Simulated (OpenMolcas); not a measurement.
V⁴⁺: multiconfigurational calculation

System: V⁴⁺, among 4 point charges of −2 e at 1.66 Å, tetrahedron (Td), whose field is part of the energies.
Method: state-averaged SS-CASPT2, IPEA shift 0.25, imaginary shift 0.1 hartree, closed shells 3s 3p correlated, active space 1 electron in the shell 3d, basis ANO-RCC-VDZP, DKH2 scalar Hamiltonian, spin-orbit coupling by RASSI with atomic mean-field integrals (OpenMolcas).

### Input file
```
&GATEWAY
Coord
1

V 0.0 0.0 0.0
Basis=ANO-RCC-VDZP
Group=NoSym
NoMove
AngMom=0.0 0.0 0.0
AMFI
XField
4 Angstrom 0
0.958401 0.958401 0.958401 -2.000000
0.958401 -0.958401 -0.958401 -2.000000
-0.958401 0.958401 -0.958401 -2.000000
-0.958401 -0.958401 0.958401 -2.000000
&SEWARD
&RASSCF
FileOrb=start.orb
Symmetry=1
Spin=2
nActEl=1 0 0
Inactive=9
Ras2=5
CIRoot=5 5 1
SDav=5
CIMx=300
Iter=120 100
PrWF=0.3
OrbListing=Nothing
MaxOrb=0
>>> COPY $Project.JobIph JOB001
&RASSI
NrOfJobIphs=1 5
1 2 3 4 5
IphNames
JOB001
EJob
SpinOrbit
DIPRint=1.0
SOCoupling=1000.0
Subsets=2
Property=9
'ANGMOM' 1 'ANGMOM' 2 'ANGMOM' 3 'MLTPL  1' 1 'MLTPL  1' 2 'MLTPL  1' 3
'AMFI' 1 'AMFI' 2 'AMFI' 3
SOProperty=3
'ANGMOM' 1 'ANGMOM' 2 'ANGMOM' 3
>>> COPY JOB001 $Project.JobIph
&CASPT2
Multistate=5 1 2 3 4 5
NoMult
Frozen=5
IPEA=0.25
Imaginary=0.1
MaxIter=60
WThr=0.0 0.3 0.05
PrWF=0.5
NoMix
```

The file start.orb holds starting orbitals from an earlier step. A driver script formed the levels outside the program, from RASSI's spin-orbit matrix and the CASPT2 energies (for multi-state variants, the effective Hamiltonian), averaged over the components of each term or state. The log and the time are those of the CASPT2 step.

Run as:
```bash
OMP_NUM_THREADS=1 MOLCAS_MEM=1689 MOLCAS_PROJECT=a pymolcas a.inp > a.log  # once for each step of the input, in one work folder
```

### Output (extracts)
```
--- CASPT2 ---
Orbital specifications:
      -----------------------

      Symmetry species                           1
                                                 a
      Frozen orbitals                            5
      Inactive orbitals                          4
      Active orbitals                            5
      Secondary orbitals                        20
      Deleted orbitals                           0
      Number of basis functions                 34
Type of calculation                        SS-CASPT2
      Fock operator                              state-specific
      IPEA shift                                 0.25
      Real shift                                 0.00
      Imaginary shift                            0.10
      The input orbitals will be transformed to quasi-canonical
Reference energy:        -954.9055129972
      E2 (Non-variational):      -0.1942335290
      Shift correction:          -0.0000675859
      E2 (Variational):          -0.1943011148
      Total energy:            -955.0998141120
      Residual norm:              0.0000003282
      Reference weight:           0.96601
      Contributions to the CASPT2 correlation energy
      Active & Virtual Only:         -0.0000000000
      One Inactive Excited:          -0.0369170587
      Two Inactive Excited:          -0.1573164702
Reference energy:        -954.9055129972
      E2 (Non-variational):      -0.1942177102
      Shift correction:          -0.0000675537
      E2 (Variational):          -0.1942852638
      Total energy:            -955.0997982610
      Residual norm:              0.0000003270
      Reference weight:           0.96602
      Contributions to the CASPT2 correlation energy
      Active & Virtual Only:         -0.0000000000
      One Inactive Excited:          -0.0369007234
      Two Inactive Excited:          -0.1573169867
::    CASPT2 Root  1     Total energy:   -955.09981411
::    CASPT2 Root  2     Total energy:   -955.09979826
::    CASPT2 Root  3     Total energy:   -955.08268074
::    CASPT2 Root  4     Total energy:   -955.08268079
::    CASPT2 Root  5     Total energy:   -955.08224110
```

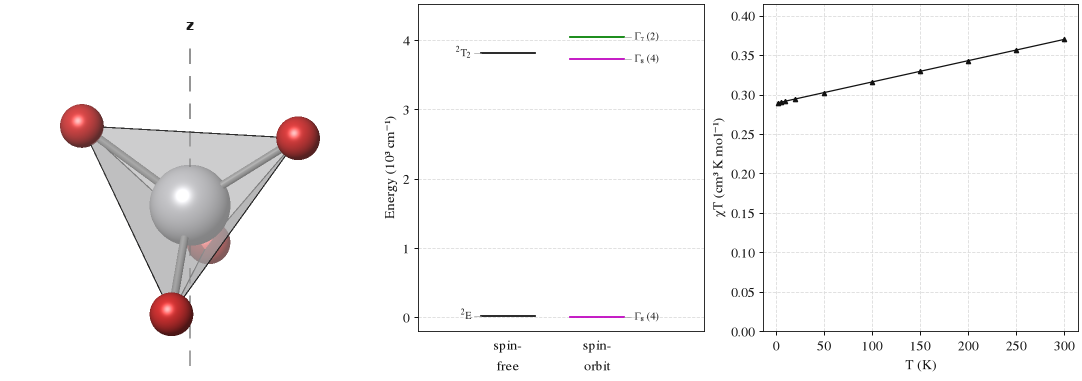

V⁴⁺ (3d) among 4 point charges of −2 e at 1.66 Å, arranged as: tetrahedron (Td), with its levels and susceptibility. Labels give the representation in O, Td, D4 or D3 as the site allows (double group for half-integer spin) where it could be assigned and, in brackets, the degeneracy; spin-free states, where drawn, share the zero of the spin-orbit levels. Powder susceptibility by Van Vleck's formula. The ground level is Γ₈, 4-fold degenerate, 100 % from states of spin multiplicity 2. The next level lies at 3,720 cm⁻¹ (Γ₈). The lowest spin-free state is ²E, from the free-ion D term; of the same spin there follows at 3,790 cm⁻¹ (²T₂) above it. A ligand-field fit to the spin-free states gives |10Dq| = 3,790 cm⁻¹. χT is 0.289 cm³ K mol⁻¹ at 2 K and 0.370 at 300 K, an effective moment of 1.72 μB.

### Results in brief

- outcome: converged
- energy of the lowest spin-free term: −955.09981 hartree
- energy of the lowest spin-orbit level: −955.09991 hartree
- CASPT2 correlation energy: −0.1943 hartree
- largest spread among components of a term: 96.5 cm⁻¹
- lowest reference weight: 0.966
- hardware: 1 thread of Arm Neoverse V2, 24 GiB of memory available, shared host

### Remarks

The components of ²T2, which symmetry makes degenerate, are split by 97 cm⁻¹ in CASPT2. This is an artefact; the levels of such states rest on averages and are uncertain by about as much. Limits: point charges lack covalency, field too small at true ligand charges.

The OpenMolcas run behind this took 0.47 s of wall time on one thread of Arm Neoverse V2. The machine was shared with other jobs, which can slow a run.
